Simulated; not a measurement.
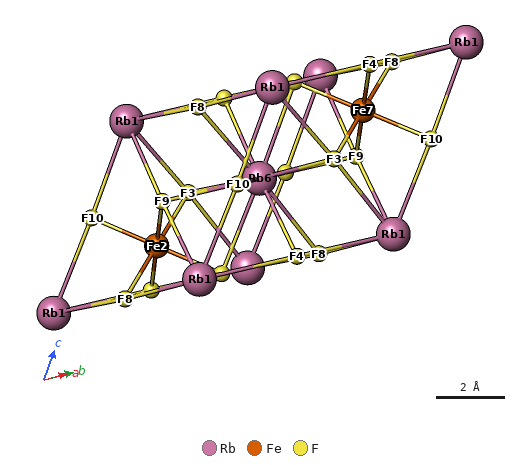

Figure 1. The structure as given in the input (ball-and-stick view of the reduced cell, seen at an oblique angle; atoms are numbered from 1 in the order of the input).

## Geometry relaxation, with input and output: RbFeF$_{3}$ (part 1 of 3)

- system: RbFeF$_{3}$ (Immm, 10 atoms in the cell)
- method: DFT, PBE, plane waves, PAW, Ueff = 4 eV on Fe d, spin-polarised

The structure derives from a Materials Project entry. Figures and captions count atoms from 1; the log counts them from 0 in places.

### Input file
```yaml
crystal:
  lattice:
    - [0.0, 4.3724493088, 4.3724493088]
    - [4.3049552638, 0.0306776404, 4.3417716684]
    - [4.3049827698, 4.3417991744, 0.0306501344]
  atoms:
    - { symbol: Rb, position: [0.0017339392, -0.001740638, -0.0017272403] }
    - { symbol: Fe, position: [0.25, 0.25, 0.25], spin: 3.84 }
    - { symbol: F, position: [0.5113057961, -0.0113215448, -0.0112900474] }
    - { symbol: F, position: [0.0037347892, 0.4918844308, 0.0081008689] }
    - { symbol: F, position: [0.0037200888, 0.0081155692, 0.4918991311] }
    - { symbol: Rb, position: [0.4982660608, 0.501740638, 0.5017272403] }
    - { symbol: Fe, position: [0.75, 0.75, 0.75], spin: -3.79 }
    - { symbol: F, position: [0.9886942039, 0.5113215448, 0.5112900474] }
    - { symbol: F, position: [0.4962652108, 1.0081155692, 0.4918991311] }
    - { symbol: F, position: [0.4962799112, 0.4918844308, 1.0081008689] }
basis:
  ecutwfc: 300
  ecutrho_ratio: 4
kpoints:
  mp_grid: { grid: [4, 4, 4] }
hamiltonian:
  xc: pbe
  hubbard:
    sites:
      - { species: Fe, l: d, u_eff: 4.0, starting_ns: start.occupation_matrices }
    ns_hold: { iters: 6 }
scf:
  occupations: { method: gaussian, width: 0.05 }
  lower_state_search: "off"
output:
  forces: true
  stress: true
  eigenvalues: true
  populations: true
magnetization:
  spin_polarized: true
relax:
  f_tol: 0.01
  max_steps: 40
  cell: { stress_tol: 0.1, fix: [volume] }
```

Launch command:
```bash
dft run input.yaml --threads 2 --pin off --max-ram 5120MiB --backend cpu --events-out ev --progress --plain --runs-dir out
```

### What the program printed
```
Warning: basis.ecutwfc = 300 eV is below the records' recommended 420 eV, and the density's cutoff is lower with it unless basis.ecutrho_ratio is high enough to keep the records' density cutoff: compare with a run at a higher cutoff
Warning: basis.ecutrho_ratio = 4 (ecutrho = 1200 eV) is below the records' recommended 1680 eV
Rb: projections on atomic orbitals take those of the free atom [Ar 3d10] 4s2 4p6 5s1, of charge +0.00 (hamiltonian.pseudopotentials.projection_atoms); the dataset's partial waves leave at most 2.5e-6 of an orbital's norm unspanned inside its sphere
Fe: projections on atomic orbitals take those of the free atom [Ne] 3s2 3p6 3d6 4s2, of charge +0.00 (hamiltonian.pseudopotentials.projection_atoms); the dataset's partial waves leave at most 1.1e-6 of an orbital's norm unspanned inside its sphere
F: projections on atomic orbitals take those of the free atom [He] 2s2 2p5, of charge +0.00 (hamiltonian.pseudopotentials.projection_atoms); the dataset's partial waves leave at most 1.6e-8 of an orbital's norm unspanned inside its sphere
hamiltonian.hubbard.sites[].starting_ns: atoms 1, 6 take their starting occupation matrices from start.occupation_matrices, whose run converged (SHA-256 )
Engine: dft, x86_64-unknown-linux-gnu
Pseudopotentials: kind: paw
Pseudopotential: Rb, paw, valence charge 9, recommended cutoff 420 eV (normal), Rb.paw
Pseudopotential: Fe, paw, valence charge 16, recommended cutoff 420 eV (normal), Fe.paw
Pseudopotential: F, paw, valence charge 7, recommended cutoff 420 eV (normal), F.paw
Functional definition: PBE
  parameter kappa = 0.804
  parameter beta = 0.06672455060314922
  exchange = pbe_x(kappa = kappa, mu = beta*pi^2/3)
  correlation = pbe_c(beta = beta)
Crystal: 10 atoms, lattice volume = 162.299 Å³
Basis set: ecut = 300 eV, 1909 PW (Γ), exchange–correlation on 72×72×72 points (8 copies of the dense FFT grid, shifted against one another)
Bands: 60, of which v1, the nominal top of the filled ones, is band 46 counted from 1 (45 counted from 0)
Symmetry: 4 space group operations
Space group: C2/m (ITA 12), of the structure as read, at distance tolerance 5.5e-5 Å
Magnetic group: BNS 12.58 (UNI 65), of the structure as read, at distance tolerance 5.5e-5 Å
k-points: 24 of 64
Non-local potential: Rb, projectors of the file, l = 0: 3, l = 1: 2, l = 2: 2
Non-local potential: Fe, projectors of the file, l = 0: 3, l = 1: 2, l = 2: 3, l = 3: 1
Non-local potential: F, projectors of the file, l = 0: 2, l = 1: 2, l = 2: 1
PAW form: soft (Blöchl's): semilocal exchange-correlation on the pseudo side does not see the compensation charge
PAW one-centre angular grid: Rb, 110 points (default); XC on 64 Gauss nodes
PAW one-centre angular grid: Fe, 590 points (default); XC on 64 Gauss nodes
PAW one-centre angular grid: F, 110 points (default); XC on 64 Gauss nodes
Initial density: superposition of atomic densities (chi_scale 0.1, normalization cell, long waves kept (reshape's long-wave potential 0.00 eV rms))
Starting moments: Σ|m| = 7.63 μB on 2 of 10 sites
Initial wavefunctions: pseudopotential atomic-orbital guess
Functional: x = pbe(κ = 0.804, μ = 0.2195149727645171), c = pbe(β = 0.06672455060314922)
SCF iter   1: F=—  HF=-20377.567490 eV  |F-HF|=—  |Δ(HF+E_count)|=         —  Δρ=2.98e-1 (↑2.97e-1 ↓2.98e-1)  dr2=4.25e2  dr2_m=2.99e1  M=0.075 μB ∫|m|=1.212 μB  β_m=0.30  ethr=3.10e-3  ⟨swp⟩=6.2  Hψ=10936  notcnv=0  defer=77
preconditioner: auto → Kerker (q_TF=auto, 2.482 Å⁻¹)  [metal: Δε(μ)=0.004 eV  Ē_g=12.956 eV  σ=0.050 eV  W_gap=0.05  n_scr=50 (ndim 8)  ℏωp=24.7 eV  f_vac=0.014  D(μ)=23.98/eV (n_scr^D=350)]
spin=Collinear: Kerker preconditioning applied to the charge; magnetization (m = ρ↑ − ρ↓) channel mixes plain (no charge-response kernel on spin).
SCF iter   2: F=—  HF=-20349.588621 eV  |F-HF|=—  |Δ(HF+E_count)|=    2.80e1  Δρ=8.50e-2 (↑8.50e-2 ↓8.42e-2)  dr2=1.62e1  dr2_m=3.58e0  M=0.000 μB ∫|m|=7.759 μB  β_m=1.00  ethr=3.10e-3  ⟨swp⟩=4.6  Hψ=9175  notcnv=0  defer=229
preconditioner: auto → Resta (q_TF=auto, 2.482 Å⁻¹)  ε∞=4.8  [insulator: Δε(μ)=0.955 eV  Ē_g=11.656 eV  σ=0.050 eV  W_gap=1.00  n_scr=50 (ndim 8)  ℏωp=22.6 eV  f_vac=0.009  D(μ)=0.00/eV (n_scr^D=0)  ε∞_Penn≈4.8]
spin=Collinear: Resta preconditioning applied to the charge; magnetization (m = ρ↑ − ρ↓) channel mixes plain (no charge-response kernel on spin).
SCF iter   3: F=—  HF=-20346.057917 eV  |F-HF|=—  |Δ(HF+E_count)|=    3.53e0  Δρ=3.89e-2 (↑3.89e-2 ↓3.88e-2)  dr2=5.46e0  dr2_m=5.92e-2  M=0.000 μB ∫|m|=7.829 μB  β_m=1.00  ethr=3.10e-3  ⟨swp⟩=3.4  Hψ=6066  notcnv=0  defer=379
SCF iter   4: F=—  HF=-20345.795841 eV  |F-HF|=—  |Δ(HF+E_count)|=   2.62e-1  Δρ=1.68e-2 (↑1.67e-2 ↓1.68e-2)  dr2=9.31e-1  dr2_m=8.74e-2  M=0.000 μB ∫|m|=7.759 μB  β_m=0.30  ethr=3.10e-3  ⟨swp⟩=4.0  Hψ=6085  notcnv=0  defer=448
Mixer restart at iter 4: flushing history
spin-set hold released at iteration 4 (site moments contracting): the magnetisation degrees of freedom join the quasi-Newton model from the next iteration; the mixer history was flushed
SCF iter   5: F=—  HF=-20346.028575 eV  |F-HF|=—  |Δ(HF+E_count)|=   2.33e-1  Δρ=8.45e-3 (↑8.44e-3 ↓8.45e-3)  dr2=3.12e-1  dr2_m=3.42e-2  M=0.000 μB ∫|m|=7.789 μB  β_m=0.52  ethr=1.01e-3  ⟨swp⟩=2.2  Hψ=5510  notcnv=0  defer=434
SCF iter   6: F=—  HF=-20346.404611 eV  |F-HF|=—  |Δ(HF+E_count)|=   3.76e-1  Δρ=3.26e-3 (↑3.24e-3 ↓3.26e-3)  dr2=7.53e-2  dr2_m=3.19e-3  M=0.000 μB ∫|m|=7.798 μB  β_m=0.60  ethr=3.39e-4  ⟨swp⟩=3.1  Hψ=5042  notcnv=0  defer=434
SCF iter   7: F=—  HF=-20346.417732 eV  |F-HF|=—  |Δ(HF+E_count)|=   1.31e-2  Δρ=1.10e-3 (↑1.09e-3 ↓1.10e-3)  dr2=1.26e-2  dr2_m=3.75e-5  M=0.000 μB ∫|m|=7.800 μB  β_m=0.60  ethr=8.19e-5  ⟨swp⟩=2.4  Hψ=5818  notcnv=0  defer=411
Mixer restart at iter 7: flushing history
SCF iter   8: F=—  HF=-20346.416578 eV  |F-HF|=—  |Δ(HF+E_count)|=         —  Δρ=4.01e-4 (↑4.01e-4 ↓3.95e-4)  dr2=1.65e-3  dr2_m=2.85e-5  M=0.000 μB ∫|m|=7.798 μB  β_m=0.60  ethr=1.36e-5  ⟨swp⟩=2.2  Hψ=4161  notcnv=0  defer=411
SCF iter   9: F=—  HF=-20346.416674 eV  |F-HF|=—  |Δ(HF+E_count)|=   9.60e-5  Δρ=2.46e-4 (↑2.46e-4 ↓2.46e-4)  dr2=6.80e-4  dr2_m=3.65e-6  M=0.000 μB ∫|m|=7.798 μB  β_m=0.80  ethr=1.80e-6  ⟨swp⟩=2.4  Hψ=3375  notcnv=0  defer=411
SCF iter  10: F=—  HF=-20346.416724 eV  |F-HF|=—  |Δ(HF+E_count)|=   5.08e-5  Δρ=1.72e-4 (↑1.72e-4 ↓1.67e-4)  dr2=1.62e-4  dr2_m=2.19e-6  M=0.000 μB ∫|m|=7.797 μB  β_m=0.73  ethr=7.39e-7  ⟨swp⟩=2.0  Hψ=3909  notcnv=0  defer=411
SCF iter  11: F=—  HF=-20346.416688 eV  |F-HF|=—  |Δ(HF+E_count)|=   3.61e-5  Δρ=3.08e-5 (↑3.06e-5 ↓3.08e-5)  dr2=5.67e-6  dr2_m=1.45e-8  M=0.000 μB ∫|m|=7.797 μB  β_m=0.82  ethr=1.76e-7  ⟨swp⟩=2.1  Hψ=4062  notcnv=0  defer=411
SCF iter  12: F=—  HF=-20346.416689 eV  |F-HF|=—  |Δ(HF+E_count)|=   1.71e-7  Δρ=2.07e-5 (↑2.03e-5 ↓2.07e-5)  dr2=1.45e-6  dr2_m=6.62e-8  M=0.000 μB ∫|m|=7.797 μB  β_m=0.70  ethr=6.16e-9  ⟨swp⟩=2.0  Hψ=4658  notcnv=0  defer=411
iter 13 did not close the SCF: its close was put off until two iterations running show no level that it waits for move by more than its bar (scf_convergence_deferred on its scf_iter line)
SCF iter  13: F=-20346.416688 eV  HF=-20346.416688 eV  |F-HF|=1.03e-7  |Δ(HF+E_count)|=   3.24e-7  Δρ=2.66e-6 (↑2.66e-6 ↓2.63e-6)  dr2=5.36e-8  dr2_m=1.32e-9  M=0.000 μB ∫|m|=7.797 μB  β_m=0.85  ethr=1.09e-10  ⟨swp⟩=11.0  Hψ=15720  notcnv=0
iter 14 did not close the SCF: its close was put off until two iterations running show no level that it waits for move by more than its bar (scf_convergence_deferred on its scf_iter line)
SCF iter  14: F=-20346.416688 eV  HF=-20346.416688 eV  |F-HF|=8.41e-9  |Δ(HF+E_count)|=   1.13e-7  Δρ=9.78e-7 (↑9.78e-7 ↓8.93e-7)  dr2=5.13e-9  dr2_m=6.04e-11  M=0.000 μB ∫|m|=7.797 μB  β_m=0.92  ethr=5.82e-11  ⟨swp⟩=3.0  Hψ=8617  notcnv=0
SCF iter  15: F=-20346.416688 eV  HF=-20346.416688 eV  |F-HF|=2.22e-10  |Δ(HF+E_count)|=   9.72e-9  Δρ=3.64e-7 (↑3.64e-7 ↓2.00e-7)  dr2=3.81e-10  dr2_m=3.24e-11  M=0.000 μB ∫|m|=7.797 μB  ethr=5.57e-12  ⟨swp⟩=1.1  Hψ=7278  notcnv=0
SCF 1 converged in 15 iterations: F = -20346.416688 eV  dr2 = 3.81e-10
  greatest PAW one-centre occupation: 1.007 electrons in one spin orbital (limit 2), on the Fe atom at site 1 (counted from 0), in its partial waves of l = 1
relax step   1: F+E_penalty+E_count = -20346.41668837 eV  Δ(F+E_penalty+E_count) = +0.000e0 eV  max|allowed force component| = 4.930e-2 eV/Å  Δτ_max = 0.0000 Å  P = -2.123 GPa  Ω = 162.299 Å³  fix = [volume]  reactions: volume -2.123 GPa  (15 SCF iters, dr2 threshold 1.00e-7 eV, accepted)
Basis set: ecut = 300 eV, 1925 PW (Γ), exchange–correlation on 72×72×72 points (8 copies of the dense FFT grid, shifted against one another)
Initial density: handed on by an earlier stage of this run
Starting moments: Σ|m| = 7.63 μB on 2 of 10 sites; this step starts from the density that it was given
Initial wavefunctions: those handed on with the density
iter 1 solved again at ethr=4.21e-7 eV; its pass at ethr=3.10e-3 eV (dr2=3.88e-4 eV) is discarded
SCF iter   1: F=—  HF=-20346.415832 eV  |F-HF|=—  |Δ(HF+E_count)|=         —  Δρ=4.06e-4 (↑4.06e-4 ↓3.97e-4)  dr2=3.56e-4  dr2_m=3.84e-5  M=0.000 μB ∫|m|=7.797 μB  β_m=0.30  ethr=4.21e-7  ⟨swp⟩=3.0  Hψ=12129  notcnv=0
preconditioner: auto → Resta (q_TF=auto, 2.482 Å⁻¹)  ε∞=3.8  [insulator: Δε(μ)=3.501 eV  Ē_g=15.317 eV  σ=0.050 eV  W_gap=1.00  n_scr=50 (ndim 8)  ℏωp=25.4 eV  f_vac=0.071  D(μ)=0.00/eV (n_scr^D=0)  ε∞_Penn≈3.8]
spin=Collinear: Resta preconditioning applied to the charge; magnetization (m = ρ↑ − ρ↓) channel mixes plain (no charge-response kernel on spin).
SCF iter   2: F=—  HF=-20346.415855 eV  |F-HF|=—  |Δ(HF+E_count)|=   2.26e-5  Δρ=2.79e-4 (↑2.79e-4 ↓2.71e-4)  dr2=1.62e-4  dr2_m=1.98e-5  M=0.000 μB ∫|m|=7.797 μB  β_m=0.60  ethr=3.87e-7  ⟨swp⟩=1.0  Hψ=2880  notcnv=0
SCF iter   3: F=—  HF=-20346.415895 eV  |F-HF|=—  |Δ(HF+E_count)|=   4.01e-5  Δρ=4.28e-5 (↑4.28e-5 ↓3.86e-5)  dr2=6.43e-6  dr2_m=2.34e-7  M=0.000 μB ∫|m|=7.797 μB  β_m=0.58  ethr=1.76e-7  ⟨swp⟩=2.0  Hψ=4300  notcnv=0
SCF iter   4: F=—  HF=-20346.415898 eV  |F-HF|=—  |Δ(HF+E_count)|=   3.06e-6  Δρ=1.28e-5 (↑1.28e-5 ↓1.25e-5)  dr2=9.25e-7  dr2_m=1.34e-8  M=0.000 μB ∫|m|=7.797 μB  β_m=0.73  ethr=6.99e-9  ⟨swp⟩=2.0  Hψ=5056  notcnv=0
SCF iter   5: F=—  HF=-20346.415898 eV  |F-HF|=—  |Δ(HF+E_count)|=   1.96e-7  Δρ=5.35e-6 (↑5.35e-6 ↓4.68e-6)  dr2=1.11e-7  dr2_m=2.53e-9  M=0.000 μB ∫|m|=7.797 μB  β_m=0.75  ethr=1.01e-9  ⟨swp⟩=2.0  Hψ=4063  notcnv=0
SCF iter   6: F=—  HF=-20346.415898 eV  |F-HF|=—  |Δ(HF+E_count)|=   2.53e-8  Δρ=2.38e-6 (↑2.38e-6 ↓2.15e-6)  dr2=2.12e-8  dr2_m=3.22e-10  M=0.000 μB ∫|m|=7.797 μB  β_m=0.72  ethr=1.21e-10  ⟨swp⟩=2.0  Hψ=4512  notcnv=0
SCF iter   7: F=—  HF=-20346.415898 eV  |F-HF|=—  |Δ(HF+E_count)|=   5.25e-9  Δρ=5.69e-7 (↑5.48e-7 ↓5.69e-7)  dr2=1.62e-9  dr2_m=2.23e-11  M=0.000 μB ∫|m|=7.797 μB  β_m=0.72  ethr=2.31e-11  ⟨swp⟩=1.6  Hψ=7548  notcnv=0
Mixer restart at iter 7: flushing history
SCF iter   8: F=—  HF=-20346.415898 eV  |F-HF|=—  |Δ(HF+E_count)|=         —  Δρ=5.93e-7 (↑5.78e-7 ↓5.93e-7)  dr2=1.60e-9  dr2_m=4.02e-11  M=0.000 μB ∫|m|=7.797 μB  β_m=0.72  ethr=1.76e-12  ⟨swp⟩=1.0  Hψ=2880  notcnv=0
SCF iter   9: F=—  HF=-20346.415912 eV  |F-HF|=—  |Δ(HF+E_count)|=   1.38e-5  Δρ=5.69e-5 (↑5.69e-5 ↓1.22e-6)  dr2=1.25e-6  dr2_m=1.20e-6  M=0.000 μB ∫|m|=7.797 μB  β_m=0.86  ethr=1.74e-12  ⟨swp⟩=3.0  Hψ=5791  notcnv=0
SCF iter  10: F=—  HF=-20346.415922 eV  |F-HF|=—  |Δ(HF+E_count)|=   1.05e-5  Δρ=6.55e-5 (↑6.55e-5 ↓1.88e-6)  dr2=1.80e-6  dr2_m=1.61e-6  M=0.000 μB ∫|m|=7.797 μB  β_m=0.23  ethr=1.74e-12  ⟨swp⟩=3.5  Hψ=7266  notcnv=0
SCF iter  11: F=—  HF=-20346.415927 eV  |F-HF|=—  |Δ(HF+E_count)|=   4.19e-6  Δρ=1.38e-5 (↑1.38e-5 ↓2.55e-6)  dr2=1.38e-7  dr2_m=6.98e-8  M=0.000 μB ∫|m|=7.797 μB  β_m=0.39  ethr=1.74e-12  ⟨swp⟩=1.0  Hψ=10353  notcnv=0
SCF iter  12: F=—  HF=-20346.415937 eV  |F-HF|=—  |Δ(HF+E_count)|=   1.09e-5  Δρ=4.19e-6 (↑4.19e-6 ↓2.23e-6)  dr2=4.21e-8  dr2_m=4.75e-9  M=0.000 μB ∫|m|=7.797 μB  β_m=0.62  ethr=1.74e-12  ⟨swp⟩=5.9  Hψ=12018  notcnv=0
SCF iter  13: F=-20346.415940 eV  HF=-20346.415940 eV  |F-HF|=8.40e-10  |Δ(HF+E_count)|=   2.25e-6  Δρ=1.48e-6 (↑1.48e-6 ↓1.29e-6)  dr2=8.99e-9  dr2_m=2.21e-10  M=0.000 μB ∫|m|=7.797 μB  ethr=1.74e-12  ⟨swp⟩=5.2  Hψ=10812  notcnv=0
SCF 2 converged in 13 iterations: F = -20346.415940 eV  dr2 = 8.99e-9
[... from here on the iterations of each SCF are left out, up to the last one ...]
relax step   2: F+E_penalty+E_count = -20346.41593971 eV  Δ(F+E_penalty+E_count) = +7.487e-4 eV  max|allowed force component| = 4.049e-2 eV/Å  Δτ_max = 0.0024 Å  P = -2.106 GPa  Ω = 162.299 Å³  energy of the carried Pulay correction = +2.082e-14 eV  fix = [volume]  (13 SCF iters, dr2 threshold 1.52e-7 eV, rejected (line search))
Basis set: ecut = 300 eV, 1917 PW (Γ), exchange–correlation on 72×72×72 points (8 copies of the dense FFT grid, shifted against one another)
preconditioner: auto → Resta (q_TF=auto, 2.482 Å⁻¹)  ε∞=3.8  [insulator: Δε(μ)=3.508 eV  Ē_g=15.317 eV  σ=0.050 eV  W_gap=1.00  n_scr=50 (ndim 8)  ℏωp=25.4 eV  f_vac=0.071  D(μ)=0.00/eV (n_scr^D=0)  ε∞_Penn≈3.8]
spin=Collinear: Resta preconditioning applied to the charge; magnetization (m = ρ↑ − ρ↓) channel mixes plain (no charge-response kernel on spin).
SCF 3 converged in 15 iterations: F = -20346.417323 eV  dr2 = 3.02e-11
relax step   3: F+E_penalty+E_count = -20346.41732293 eV  Δ(F+E_penalty+E_count) = -6.346e-4 eV  max|allowed force component| = 3.318e-2 eV/Å  Δτ_max = 0.0043 Å  P = -2.090 GPa  Ω = 162.299 Å³  energy of the carried Pulay correction = +2.082e-14 eV  fix = [volume]  reactions: volume -2.090 GPa  (15 SCF iters, accepted)
preconditioner: auto → Resta (q_TF=auto, 2.482 Å⁻¹)  ε∞=3.8  [insulator: Δε(μ)=3.497 eV  Ē_g=15.319 eV  σ=0.050 eV  W_gap=1.00  n_scr=50 (ndim 8)  ℏωp=25.4 eV  f_vac=0.072  D(μ)=0.00/eV (n_scr^D=0)  ε∞_Penn≈3.8]
spin=Collinear: Resta preconditioning applied to the charge; magnetization (m = ρ↑ − ρ↓) channel mixes plain (no charge-response kernel on spin).
SCF 4 converged in 10 iterations: F = -20346.417681 eV  dr2 = 3.73e-8
relax step   4: F+E_penalty+E_count = -20346.41768137 eV  Δ(F+E_penalty+E_count) = -3.584e-4 eV  max|allowed force component| = 1.162e-2 eV/Å  Δτ_max = 0.0056 Å  P = -2.042 GPa  Ω = 162.299 Å³  energy of the carried Pulay correction = +2.082e-14 eV  fix = [volume]  reactions: volume -2.042 GPa  (10 SCF iters, dr2 threshold 6.88e-8 eV, accepted)
preconditioner: auto → Resta (q_TF=auto, 2.482 Å⁻¹)  ε∞=3.8  [insulator: Δε(μ)=3.499 eV  Ē_g=15.321 eV  σ=0.050 eV  W_gap=1.00  n_scr=50 (ndim 8)  ℏωp=25.4 eV  f_vac=0.072  D(μ)=0.00/eV (n_scr^D=0)  ε∞_Penn≈3.8]
spin=Collinear: Resta preconditioning applied to the charge; magnetization (m = ρ↑ − ρ↓) channel mixes plain (no charge-response kernel on spin).
SCF 5 converged in 12 iterations: F = -20346.417733 eV  dr2 = 2.07e-9
relax step   5: F+E_penalty+E_count = -20346.41773294 eV  Δ(F+E_penalty+E_count) = -5.157e-5 eV  max|allowed force component| = 4.183e-3 eV/Å  Δτ_max = 0.0036 Å  P = -2.016 GPa  Ω = 162.299 Å³  energy of the carried Pulay correction = +1.041e-14 eV  fix = [volume]  reactions: volume -2.016 GPa  (12 SCF iters, dr2 threshold 8.44e-9 eV, accepted)
Initial wavefunctions: pseudopotential atomic-orbital guess (no wavefunctions were taken with the density)
iter 1 solved again at ethr=1.99e-7 eV; its pass at ethr=3.10e-3 eV (dr2=1.83e-4 eV) is discarded
```

Cost: the run behind this (10 atoms in its input) took 2.4 min of wall time on 2 threads of Intel Xeon Platinum 8259CL (Skylake/Cascade Lake), with a peak memory of 0.68 GiB. The host was shared, so the time is rough. The program was a development build.
